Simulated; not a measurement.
**Nb_Mg in MgO (Fm-3m), charge +1**

How does the lattice of MgO (Fm-3m) respond to Nb_Mg at charge +1, and which states lie at the filling edge? The model is a cell of 54 host atoms with 1 Mg taken out and 1 Nb put in.

Calculated with an electronic-structure code; plane-wave PAW DFT, r2SCAN; relaxation and single points of a defect supercell at fixed charge in a uniform background.

**1. Starting point**

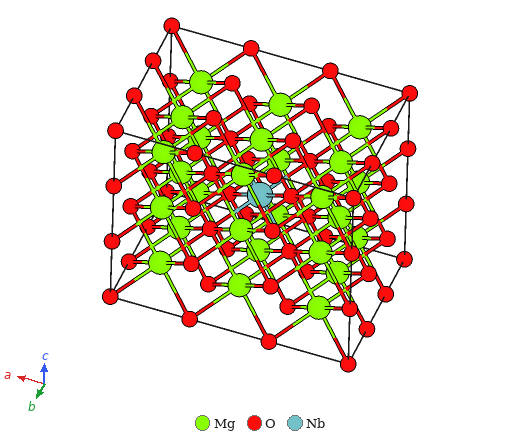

Start, viewed from a free direction; magnesium green, oxygen red, niobium teal. Bonds to atoms that aren't drawn are left out. Some periodic images of atoms are drawn too.

The cell holds 54 atoms: 26 Mg, 27 O and 1 Nb. Its edges and angles: a = 8.925 Å, b = 8.925 Å, c = 8.925 Å, α = 60.0°, β = 60.0°, γ = 60.0°. It derives from MgO (space group Fm-3m). Nearest the centre at fractional (0.667, 0.667, 0.333): Nb51 at 0.00 Å, O28 at 2.10 Å, O32 at 2.10 Å, O44 at 2.10 Å, O50 at 2.10 Å, O46 at 2.10 Å, O34 at 2.10 Å, Mg35 at 2.98 Å. The cell carries charge +1.

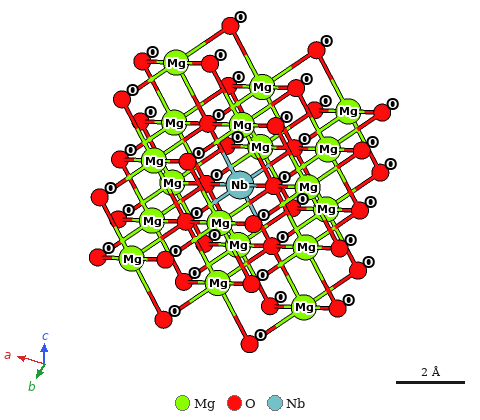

The atoms within 5 Å of the centre.

Known beforehand: the electronic dielectric constant, 3.24, and the static one, 10.37, from a response run on this crystal (DFPT, PBEsol) at that run's own cell.

The cell's shortest repeat is 8.9 Å.

Spin is on, and the cell's moment is fixed at 2 μB.

**2. Geometry, r2SCAN**

Each atom starts 0.05 Å or so off its site in a random direction: a symmetric start keeps its symmetry, and would miss off-centre moves and Jahn–Teller distortions. Forces are taken at one point at (¼, ¼, ¼). The cell holds 1 electron fewer than the neutral one, with a uniform background that keeps it neutral on the whole. The moment is locked at 2 μB to get this spin state; other moments, where tried, are runs of their own.

Input file qp1_M2.relax/input.yaml:

```yaml
crystal:
  lattice:
    - [0.0, 6.31124291, 6.31124291]
    - [6.31124291, 0.0, 6.31124291]
    - [6.31124291, 6.31124291, 0.0]
  atoms:
    - { symbol: Mg, position: [0.0, 0.0, 0.0] }
    - { symbol: O, position: [0.16666667, 0.16666667, 0.16666667] }
    - { symbol: Mg, position: [0.0, 0.0, 0.33333333] }
    - { symbol: O, position: [0.16666667, 0.16666667, 0.5] }
    - { symbol: Mg, position: [0.0, 0.0, 0.66666667] }
    - { symbol: O, position: [0.16666667, 0.16666667, 0.83333333] }
    - { symbol: Mg, position: [0.0, 0.33333333, 0.0] }
    - { symbol: O, position: [0.16666667, 0.5, 0.16666667] }
    - { symbol: Mg, position: [0.0, 0.33333333, 0.33333333] }
    - { symbol: O, position: [0.16666667, 0.5, 0.5] }
    - { symbol: Mg, position: [0.0, 0.33333333, 0.66666667] }
    - { symbol: O, position: [0.16666667, 0.5, 0.83333333] }
    - { symbol: Mg, position: [0.0, 0.66666667, 0.0] }
    - { symbol: O, position: [0.16666667, 0.83333333, 0.16666667] }
    - { symbol: Mg, position: [0.0, 0.66666667, 0.33333333] }
    - { symbol: O, position: [0.16666667, 0.83333333, 0.5] }
    - { symbol: Mg, position: [0.0, 0.66666667, 0.66666667] }
    - { symbol: O, position: [0.16666667, 0.83333333, 0.83333333] }
    - { symbol: Mg, position: [0.33333333, 0.0, 0.0] }
    - { symbol: O, position: [0.5, 0.16666667, 0.16666667] }
    - { symbol: Mg, position: [0.33333333, 0.0, 0.33333333] }
    - { symbol: O, position: [0.5, 0.16666667, 0.5] }
    - { symbol: Mg, position: [0.33333333, 0.0, 0.66666667] }
    - { symbol: O, position: [0.5, 0.16666667, 0.83333333] }
    - { symbol: Mg, position: [0.33333333, 0.33333333, 0.0] }
    - { symbol: O, position: [0.5, 0.5, 0.16666667] }
    - { symbol: Mg, position: [0.33333333, 0.33333333, 0.33333333] }
    - { symbol: O, position: [0.5, 0.5, 0.5] }
    - { symbol: Mg, position: [0.33333333, 0.33333333, 0.66666667] }
    - { symbol: O, position: [0.5, 0.5, 0.83333333] }
    - { symbol: Mg, position: [0.33333333, 0.66666667, 0.0] }
    - { symbol: O, position: [0.5, 0.83333333, 0.16666667] }
    - { symbol: Mg, position: [0.33333333, 0.66666667, 0.33333333] }
    - { symbol: O, position: [0.5, 0.83333333, 0.5] }
    - { symbol: Mg, position: [0.33333333, 0.66666667, 0.66666667] }
    - { symbol: O, position: [0.5, 0.83333333, 0.83333333] }
    - { symbol: Mg, position: [0.66666667, 0.0, 0.0] }
    - { symbol: O, position: [0.83333333, 0.16666667, 0.16666667] }
    - { symbol: Mg, position: [0.66666667, 0.0, 0.33333333] }
    - { symbol: O, position: [0.83333333, 0.16666667, 0.5] }
    - { symbol: Mg, position: [0.66666667, 0.0, 0.66666667] }
    - { symbol: O, position: [0.83333333, 0.16666667, 0.83333333] }
    - { symbol: Mg, position: [0.66666667, 0.33333333, 0.0] }
    - { symbol: O, position: [0.83333333, 0.5, 0.16666667] }
    - { symbol: Mg, position: [0.66666667, 0.33333333, 0.33333333] }
    - { symbol: O, position: [0.83333333, 0.5, 0.5] }
    - { symbol: Mg, position: [0.66666667, 0.33333333, 0.66666667] }
    - { symbol: O, position: [0.83333333, 0.5, 0.83333333] }
    - { symbol: Mg, position: [0.66666667, 0.66666667, 0.0] }
    - { symbol: O, position: [0.83333333, 0.83333333, 0.16666667] }
    - { symbol: Nb, position: [0.66666667, 0.66666667, 0.33333333], spin: 2.0 }
    - { symbol: O, position: [0.83333333, 0.83333333, 0.5] }
    - { symbol: Mg, position: [0.66666667, 0.66666667, 0.66666667] }
    - { symbol: O, position: [0.83333333, 0.83333333, 0.83333333] }
  host:
    repeats: [3, 3, 3]
    atoms:
      - { symbol: Mg, position: [0.0, 0.0, 0.0] }
      - { symbol: O, position: [0.5, 0.5, 0.5] }
total_charge: 1
basis:
  ecutwfc: 500
  xc_grid: 2
hamiltonian:
  xc: r2scan
  pseudopotentials: { kind: paw, paw: { folder: soft_1 } }
kpoints:
  mp_grid: { grid: [1, 1, 1], shift: [0.25, 0.25, 0.25] }
magnetization:
  spin_polarized: true
  initial_magnetization: 2
  spin_locking: { lock_magnetization: hard }
scf:
  occupations: { method: fixed }
  max_iter: 80
output:
  forces: true
  charged_corrections:
    epsilon: 3.24
    static_epsilon: 10.37
    defect_position: [0.666667, 0.666667, 0.333333]
relax:
  f_tol: 0.02
  max_steps: 80
  random_displacement: { amplitude: 0.05, seed: 6488 }
checkpoint:
  write: "../qp1_M2.relax.run"
  compress: false
  write_wavefunctions: true
  write_every: 100000
```

Started as:

```bash
dft run input.yaml --threads 4 --pin off --max-ram 15073MiB --backend cpu --events-out ev --progress --plain --runs-dir out
```

Numbers of over 12 decimals in the logs are rounded to 6 here.

What it wrote:

```text
[... repeated set-up lines and file paths are left out, and long positions are rounded to six places ...]
Warning: This run holds its total moment fixed (magnetization.spin_locking.lock_magnetization: hard) and mixes its density by anderson or broyden (scf.mixing.algorithm, typed or taken by auto). [...]
Engine: dft, aarch64-unknown-linux-gnu
Pseudopotentials: kind: paw
Pseudopotential: Mg, paw, valence charge 10, recommended cutoff 500 eV (meta_gga), soft_1/Mg.paw
Pseudopotential: O, paw, valence charge 6, recommended cutoff 500 eV (meta_gga), soft_1/O.paw
Pseudopotential: Nb, paw, valence charge 13, recommended cutoff 500 eV (meta_gga), soft_1/Nb.paw
Functional definition: r2SCAN
  parameter k0 = 0.174
  parameter k1 = 0.065
  parameter a1 = 4.9479
  exchange = r2scan_x(k0 = k0, k1 = k1, a1 = a1)
  correlation = r2scan_c
Crystal: 54 atoms, lattice volume = 502.776 Å³
Basis set: ecut = 500 eV, 12675 PW (Γ), exchange–correlation on 144×144×144 points (8 copies of the dense FFT grid, shifted against one another)
Bands: 272, of which v1, the nominal top of the filled ones, is band 217 counted from 1 (216 counted from 0)
Symmetry: 1 space group operations
k-points: 1
Non-local potential: Mg, projectors of the file, l = 0: 3, l = 1: 2, l = 2: 1
Non-local potential: O, projectors of the file, l = 0: 2, l = 1: 2, l = 2: 1
Non-local potential: Nb, projectors of the file, l = 0: 3, l = 1: 2, l = 2: 2, l = 3: 1
PAW form: soft (Blöchl's): semilocal exchange-correlation on the pseudo side does not see the compensation charge
PAW frozen core: Mg, regenerated for the run's functional (the file was generated under x = pbe(κ = 0.804, μ = 0.219515), c = pbe(β = 0.066725))
PAW frozen core: O, regenerated for the run's functional (the file was generated under x = pbe(κ = 0.804, μ = 0.219515), c = pbe(β = 0.066725))
PAW frozen core: Nb, regenerated for the run's functional (the file was generated under x = pbe(κ = 0.804, μ = 0.219515), c = pbe(β = 0.066725))
PAW one-centre angular grid: Mg, 302 points (default); XC on 224 Gauss nodes
PAW one-centre angular grid: O, 302 points (default); XC on 160 Gauss nodes
PAW one-centre angular grid: Nb, 590 points (default); XC on 160 Gauss nodes
Initial density: superposition of atomic densities (chi_scale 0.1, normalization cell, long waves kept (reshape's long-wave potential 0.04 eV rms))
Starting moments: Σ|m| = 2 μB on 1 of 54 sites
Initial wavefunctions: pseudopotential atomic-orbital guess
Functional: x = r2scan, c = r2scan; τ floored in thin density (d = 2e-4 eV/Å³)
SCF iter   1: F=—  HF=-70086.506776 eV  |F-HF|=—  |Δ(HF+E_count)|=         —  Δρ=4.33e-2 (↑4.33e-2 ↓4.28e-2)  dr2=1.91e1  dr2_τ=5.35e-1  dr2_m=5.14e-1  M=2.000 μB ∫|m|=2.095 μB  β_m=1.20  ethr=3.10e-3  ⟨swp⟩=4.0  Hψ=1669  notcnv=0  defer=104
preconditioner: auto → Resta (q_TF=auto, 2.662 Å⁻¹)  ε∞=3.1  [insulator: Δε(μ)=0.103 eV  Ē_g=16.729 eV  n_scr=168 (ndim 8)  ℏωp=24.5 eV  f_vac=0.000  ε∞_Penn≈3.1]
spin=Collinear: Resta preconditioning applied to the charge; magnetization (m = ρ↑ − ρ↓) channel mixes plain (no charge-response kernel on spin).
SCF iter   2: F=—  HF=-70092.771956 eV  |F-HF|=—  |Δ(HF+E_count)|=    6.27e0  Δρ=2.94e-2 (↑2.94e-2 ↓2.93e-2)  dr2=1.00e1  dr2_τ=9.11e-2  dr2_m=3.11e-3  M=2.000 μB ∫|m|=2.113 μB  β_m=1.20  ethr=3.10e-3  ⟨swp⟩=2.5  Hψ=971  notcnv=0  defer=104  κ⁻¹=1.0e0(r=1)
SCF iter   3: F=—  HF=-70096.504481 eV  |F-HF|=—  |Δ(HF+E_count)|=    3.73e0  Δρ=1.10e-2 (↑1.09e-2 ↓1.10e-2)  dr2=1.52e0  dr2_τ=3.42e-2  dr2_m=5.65e-3  M=2.000 μB ∫|m|=2.111 μB  β_m=1.20  ethr=2.31e-3  ⟨swp⟩=2.0  Hψ=897  notcnv=0  defer=104  κ⁻¹=1.5e-1(r=2)
SCF iter   4: F=—  HF=-70097.793797 eV  |F-HF|=—  |Δ(HF+E_count)|=    1.29e0  Δρ=4.68e-3 (↑4.68e-3 ↓4.62e-3)  dr2=1.82e-1  dr2_τ=4.32e-3  dr2_m=3.90e-4  M=2.000 μB ∫|m|=2.115 μB  β_m=1.20  ethr=3.50e-4  ⟨swp⟩=2.5  Hψ=831  notcnv=0  defer=105  κ⁻¹=1.1e-2(r=3)
SCF iter   5: F=—  HF=-70097.883915 eV  |F-HF|=—  |Δ(HF+E_count)|=   9.01e-2  Δρ=2.01e-3 (↑2.01e-3 ↓2.01e-3)  dr2=3.70e-2  dr2_τ=6.42e-4  dr2_m=1.95e-4  M=2.000 μB ∫|m|=2.115 μB  β_m=1.20  ethr=4.19e-5  ⟨swp⟩=2.0  Hψ=881  notcnv=0  defer=106  κ⁻¹=3.4e-3(r=4)
SCF iter   6: F=—  HF=-70097.905269 eV  |F-HF|=—  |Δ(HF+E_count)|=   2.14e-2  Δρ=5.92e-4 (↑5.71e-4 ↓5.92e-4)  dr2=2.91e-3  dr2_τ=8.17e-5  dr2_m=3.77e-5  M=2.000 μB ∫|m|=2.113 μB  β_m=1.20  ethr=8.53e-6  ⟨swp⟩=2.0  Hψ=881  notcnv=0  defer=106  κ⁻¹=2.6e-4(r=5)
SCF iter   7: F=—  HF=-70097.911934 eV  |F-HF|=—  |Δ(HF+E_count)|=   6.67e-3  Δρ=2.95e-4 (↑2.95e-4 ↓2.89e-4)  dr2=5.77e-4  dr2_τ=2.52e-5  dr2_m=1.27e-5  M=2.000 μB ∫|m|=2.113 μB  β_m=1.20  ethr=6.71e-7  ⟨swp⟩=2.0  Hψ=930  notcnv=0  defer=106  κ⁻¹=5.3e-5(r=6)
SCF iter   8: F=—  HF=-70097.913701 eV  |F-HF|=—  |Δ(HF+E_count)|=   1.77e-3  Δρ=1.58e-4 (↑1.58e-4 ↓1.36e-4)  dr2=1.56e-4  dr2_τ=5.97e-6  dr2_m=4.66e-6  M=2.000 μB ∫|m|=2.113 μB  β_m=1.20  ethr=1.33e-7  ⟨swp⟩=2.0  Hψ=880  notcnv=0  defer=106  κ⁻¹=1.1e-5(r=7)
SCF iter   9: F=—  HF=-70097.914011 eV  |F-HF|=—  |Δ(HF+E_count)|=   3.10e-4  Δρ=1.16e-4 (↑1.16e-4 ↓7.80e-5)  dr2=8.59e-5  dr2_τ=1.28e-6  dr2_m=2.45e-6  M=2.000 μB ∫|m|=2.113 μB  β_m=1.20  ethr=3.59e-8  ⟨swp⟩=2.0  Hψ=918  notcnv=0  defer=106  κ⁻¹=1.2e-6(r=8)
SCF iter  10: F=—  HF=-70097.914052 eV  |F-HF|=—  |Δ(HF+E_count)|=   4.08e-5  Δρ=9.45e-5 (↑9.45e-5 ↓6.74e-5)  dr2=6.04e-5  dr2_τ=5.17e-7  dr2_m=1.04e-6  M=2.000 μB ∫|m|=2.112 μB  β_m=1.20  ethr=1.98e-8  ⟨swp⟩=2.0  Hψ=784  notcnv=0  defer=106  κ⁻¹=5.1e-7(r=8)
SCF iter  11: F=—  HF=-70097.914072 eV  |F-HF|=—  |Δ(HF+E_count)|=   1.93e-5  Δρ=4.52e-5 (↑4.52e-5 ↓4.36e-5)  dr2=1.73e-5  dr2_τ=1.65e-7  dr2_m=2.36e-7  M=2.000 μB ∫|m|=2.112 μB  β_m=1.20  ethr=1.39e-8  ⟨swp⟩=3.0  Hψ=915  notcnv=0  defer=106  κ⁻¹=1.1e-6(r=8)
SCF iter  12: F=-70097.914082 eV  HF=-70097.914079 eV  |F-HF|=2.21e-6  |Δ(HF+E_count)|=   7.74e-6  Δρ=2.00e-5 (↑1.73e-5 ↓2.00e-5)  dr2=2.75e-6  dr2_τ=6.49e-8  dr2_m=1.55e-7  M=2.000 μB ∫|m|=2.112 μB  ethr=2.30e-9  ⟨swp⟩=4.0  Hψ=1483  notcnv=0
SCF 1 converged in 12 iterations: F = -70097.914082 eV  dr2 = 2.75e-6
  greatest PAW one-centre occupation: 1.001 electrons in one spin orbital (limit 2), on the Nb atom at site 50 (counted from 0), in its partial waves of l = 0
relax step   1: F+E_penalty+E_count = -70097.91408155 eV  Δ(F+E_penalty+E_count) = +0.000e0 eV  max|allowed force component| = 1.119e0 eV/Å  Δτ_max = 0.0000 Å  (12 SCF iters, dr2 threshold 1.00e-5 eV, accepted)
[... the SCF cycles and remarks between the steps are left out from here to the last step ...]
[...]
SCF iter   6: F=—  HF=-70098.765864 eV  |F-HF|=—  |Δ(HF+E_count)|=   6.37e-4  Δρ=4.00e-5 (↑3.53e-5 ↓4.00e-5)  dr2=1.25e-5  dr2_τ=2.55e-7  dr2_m=3.57e-7  M=2.000 μB ∫|m|=2.121 μB  β_m=1.20  ethr=2.02e-8  ⟨swp⟩=2.0  Hψ=789  notcnv=0  defer=101  κ⁻¹=1.5e-4(r=5)
SCF iter   7: F=—  HF=-70098.765873 eV  |F-HF|=—  |Δ(HF+E_count)|=   8.68e-6  Δρ=1.78e-5 (↑1.78e-5 ↓1.38e-5)  dr2=2.25e-6  dr2_τ=5.69e-8  dr2_m=1.59e-7  M=2.000 μB ∫|m|=2.121 μB  β_m=1.20  ethr=2.87e-9  ⟨swp⟩=2.0  Hψ=814  notcnv=0  defer=101  κ⁻¹=2.2e-5(r=6)
SCF iter   8: F=—  HF=-70098.765873 eV  |F-HF|=—  |Δ(HF+E_count)|=   7.89e-7  Δρ=1.41e-5 (↑1.41e-5 ↓1.04e-5)  dr2=1.48e-6  dr2_τ=2.56e-8  dr2_m=5.14e-8  M=2.000 μB ∫|m|=2.121 μB  β_m=1.20  ethr=5.19e-10  ⟨swp⟩=3.0  Hψ=786  notcnv=0  defer=101  κ⁻¹=2.8e-6(r=7)
SCF iter   9: F=—  HF=-70098.765874 eV  |F-HF|=—  |Δ(HF+E_count)|=   2.75e-7  Δρ=6.17e-6 (↑4.86e-6 ↓6.17e-6)  dr2=2.85e-7  dr2_τ=6.29e-9  dr2_m=8.89e-9  M=2.000 μB ∫|m|=2.121 μB  β_m=1.20  ethr=3.41e-10  ⟨swp⟩=3.0  Hψ=815  notcnv=0  defer=101  κ⁻¹=5.9e-7(r=8)
SCF iter  10: F=—  HF=-70098.765874 eV  |F-HF|=—  |Δ(HF+E_count)|=   2.07e-7  Δρ=2.75e-6 (↑2.75e-6 ↓2.52e-6)  dr2=4.61e-8  dr2_τ=2.17e-9  dr2_m=1.23e-8  M=2.000 μB ∫|m|=2.121 μB  β_m=1.20  ethr=2.30e-11  ⟨swp⟩=4.0  Hψ=1524  notcnv=0  κ⁻¹=4.7e-6(r=8)
SCF iter  11: F=—  HF=-70098.765874 eV  |F-HF|=—  |Δ(HF+E_count)|=   8.27e-8  Δρ=1.67e-6 (↑1.67e-6 ↓1.01e-6)  dr2=1.40e-8  dr2_τ=4.98e-10  dr2_m=2.88e-9  M=2.000 μB ∫|m|=2.121 μB  β_m=1.20  ethr=1.06e-11  ⟨swp⟩=4.0  Hψ=1481  notcnv=0  κ⁻¹=1.8e-6(r=8)
SCF iter  12: F=-70098.765874 eV  HF=-70098.765874 eV  |F-HF|=5.41e-9  |Δ(HF+E_count)|=   1.46e-8  Δρ=1.18e-6 (↑1.18e-6 ↓7.02e-7)  dr2=7.17e-9  dr2_τ=2.35e-10  dr2_m=1.26e-9  M=2.000 μB ∫|m|=2.121 μB  ethr=3.23e-12  ⟨swp⟩=4.0  Hψ=1297  notcnv=0
SCF 7 converged in 12 iterations: F = -70098.765874 eV  dr2 = 7.17e-9
relax step   7: F+E_penalty+E_count = -70098.76587400 eV  Δ(F+E_penalty+E_count) = -7.050e-4 eV  max|allowed force component| = 1.377e-2 eV/Å  Δτ_max = 0.0035 Å  (12 SCF iters, accepted)
NSCF: frozen V_eff on 1 k-points
the band table was solved once a step of the walk had ended and its energy, with any forces and stress, was formed, with the checks that follow a solve (2268 applications of the Hamiltonian). They found nothing against the state; [...]
iter 1 solved again at ethr=1.66e-12 eV; its pass at ethr=3.10e-3 eV (dr2=7.21e-9 eV) is discarded
SCF iter   1: F=—  HF=-70098.765874 eV  |F-HF|=—  |Δ(HF+E_count)|=         —  Δρ=1.18e-6 (↑1.18e-6 ↓7.03e-7)  dr2=7.17e-9  dr2_τ=2.35e-10  dr2_m=1.26e-9  M=2.000 μB ∫|m|=2.121 μB  β_m=1.20  ethr=1.66e-12  ⟨swp⟩=2.0  Hψ=1660  notcnv=0
SCF iter   2: F=-70098.765874 eV  HF=-70098.765874 eV  |F-HF|=2.02e-9  |Δ(HF+E_count)|=   6.17e-9  Δρ=1.27e-6 (↑1.27e-6 ↓6.00e-7)  dr2=9.11e-9  dr2_τ=1.44e-10  dr2_m=8.44e-10  M=2.000 μB ∫|m|=2.121 μB  ethr=1.65e-12  ⟨swp⟩=4.0  Hψ=1260  notcnv=0
SCF 8 converged in 2 iterations: F = -70098.765874 eV  dr2 = 9.11e-9
NSCF: frozen V_eff on 1 k-points
the band table was solved once a step of the walk had ended and its energy, with any forces and stress, was formed, with the checks that follow a solve (1587 applications of the Hamiltonian). They found nothing against the state; [...]
SCF converged after 2 iterations
Stability not checked: this state was not tested for a lower state beside it, because the mixer in use, unlike msr1, does not test its closes by its own steps (another_mixer; see scf.mixing.algorithm and scf.lower_state_search)
Magnetization: 2.0000 μB (218.0000 up, 216.0000 down)
Absolute magnetization: 2.1319 μB (∫|ρ↑−ρ↓|, with the PAW one-centre terms)
Spin contamination: 0.0063 ħ² per cell (⟨S²⟩ above its minimum at these occupations)
Per-site moments (μB) at R_I (Å): [(2.3388569753797625e-5, 0.861058), (3.9810180949392914e-5, 0.856996), (7.059095808815801e-6, 0.867075), [... 51 left out ...]
Free energy (F): -70098.765874 eV
Harris-Foulkes:  -70098.765874 eV  (|F-HF|=2.02e-9)
Internal energy: -70098.765874 eV  (E = F + TS)
E sigma→0 (E₀):  -70098.765874 eV
Fermi energy:    11.584129 (↑ 11.584129, ↓ 8.050051) eV
--- Per-component energies (eV) ---
  E_band       = -8133.012086
  E_kinetic    = 6900.031641
  E_local      = -44763.516589  (includes V_loc(G=0)·N_el)
  E_nonlocal   = 6560.029244
  E_hartree    = 14887.589721
  E_xc         = -2791.301490
  E_vxc        = -4011.921349  (∫ρ·V_xc dr)
  E_paw        = -15465.178950  (= ΣΔE_a)
  E_vpaw       = -2848.189686  (= ΣTr[D̂ρ^β])
  E_aug_tail   = 0.007673  (compensation charges beyond the density's cutoff)
  E_vtau       = 255.367528  (kinetic-family band-sum trace: ∫τ·v_τ [+ j·A + Jᵃ·Aᵃ] dr)
  E_ewald      = -35424.690873
  E_core_change = -1.736250  (= ΣΔE_core)
  E_smearing   = -0.000000  (= −TS)
  E_closure    = 0.000000  (closes the sum)
  E_deformation_potential = 18.790073  (in the stress; not in F)
  Σ components = -70098.765874   (vs F -70098.765874, Δ=0.00e0)
--- Forces (eV/Å), atoms counted from 1 ---
  atom   1  Mg    -0.00358006     0.00089465     0.00114791
  atom   2  O     -0.00029275     0.00049734    -0.00099626
  [... 25 atoms left out ...]
  atom  28  O     -0.00049084     0.00140534    -0.00401636
  [... 3 atoms left out ...]
  atom  32  O      0.00276564    -0.00379046     0.00011368
  [... 1 atom left out ...]
  atom  34  O      0.00375581     0.00172910    -0.00260058
  atom  35  Mg    -0.00016293     0.00238826     0.00198721
  [... 8 atoms left out ...]
  atom  44  O     -0.00852300     0.00082470     0.00081575
  [... 1 atom left out ...]
  atom  46  O      0.00162328    -0.00113599    -0.00326810
  atom  47  Mg    -0.00146667    -0.00335547     0.00264908
  [... 2 atoms left out ...]
  atom  50  O      0.00276928    -0.00367867    -0.00209750
  atom  51  Nb     0.01336632     0.00764228     0.00402231
  [... 1 atom left out ...]
  atom  53  Mg    -0.00900741    -0.00381668     0.00564591
  [... 1 atom left out ...]
  max |Σ_I F_I| component: 2.34e-2 eV/Å
--- Charged-cell corrections in eV (Makov–Payne, q = +1.000 e, ε = 10.370) ---
  F (periodic)     = -70098.765874  (uncorrected; the corrections below are reported, never added to it)
  E_corr1          = +0.252188  (monopole, q²α_M/2εL)
  F Makov-Payne    = -70098.513686  (F + E_corr1; no measured alignment; for a localised charge, not one spread in a band: unchecked)
  no potential alignment in this run, which stands beside a crystal: run the host's input off dft write-host-input, and read the two finished runs by dft place-levels (neither reads a slab, a wire or a sheet, whose cell leaves a vacuum)
--- Band table (eV) ---
  k-point 0 ↑: bands = ["-66.8814", "-66.8791", "-66.8737", "-66.8714", [... 264 left out ...] "21.5398", "21.5543", "21.7990", "21.8060"]
  k-point 0 ↓: bands = ["-66.8816", "-66.8793", "-66.8739", "-66.8716", [... 264 left out ...] "21.5756", "21.5953", "21.8293", "21.8372"]
--- Relaxed structure (7 steps of the walk, 5 accepted, 0 SCFs on fresh bases) ---
  F+E_penalty+E_count = -70098.76587400 eV   max|allowed force component| = 1.377e-2 eV/Å
  atoms:
    - { symbol: Mg, position: [0.002051, 0.000247, -0.001253] }
    - { symbol: O, position: [0.168721, 0.164336, 0.166251] }
    [... 25 atoms left out ...]
    - { symbol: O, position: [0.499817, 0.498419, 0.501318] }
    [... 3 atoms left out ...]
    - { symbol: O, position: [0.499875, 0.833518, 0.166122] }
    [... 1 atom left out ...]
    - { symbol: O, position: [0.493875, 0.838693, 0.506420] }
    - { symbol: Mg, position: [0.329702, 0.667183, 0.671094] }
    [... 8 atoms left out ...]
    - { symbol: O, position: [0.841024, 0.492563, 0.160373] }
    [... 1 atom left out ...]
    - { symbol: O, position: [0.835095, 0.497733, 0.500626] }
    - { symbol: Mg, position: [0.667435, 0.326169, 0.672866] }
    [... 2 atoms left out ...]
    - { symbol: O, position: [0.835137, 0.832819, 0.165463] }
    - { symbol: Nb, position: [0.667440, 0.665601, 0.333368] }
    [... 1 atom left out ...]
    - { symbol: Mg, position: [0.665774, 0.667124, 0.671112] }
    [... 1 atom left out ...]
```

It took 3.9 min on 4 threads of Arm Neoverse V1, shared host; peak memory 2.5 GiB; 15 min of CPU time.

[end of part 1 of 2]

[Logs are printed without paths, hosts, clocks, repeated set-up lines and the standing remarks that a program may print on its own settings, such as how far it seeks lower states.]

[Hosts, paths, dates, database ids (printed as entryN), source tags and the programs' standing remarks are cut or masked in the printed files.]

[A defect's name tells the site on which it was built; relaxed atoms can leave that site.]

[For some hosts the program warned that the k-mesh of the response run may be too coarse for force constants and the static dielectric constant; such warnings are not shown here.]
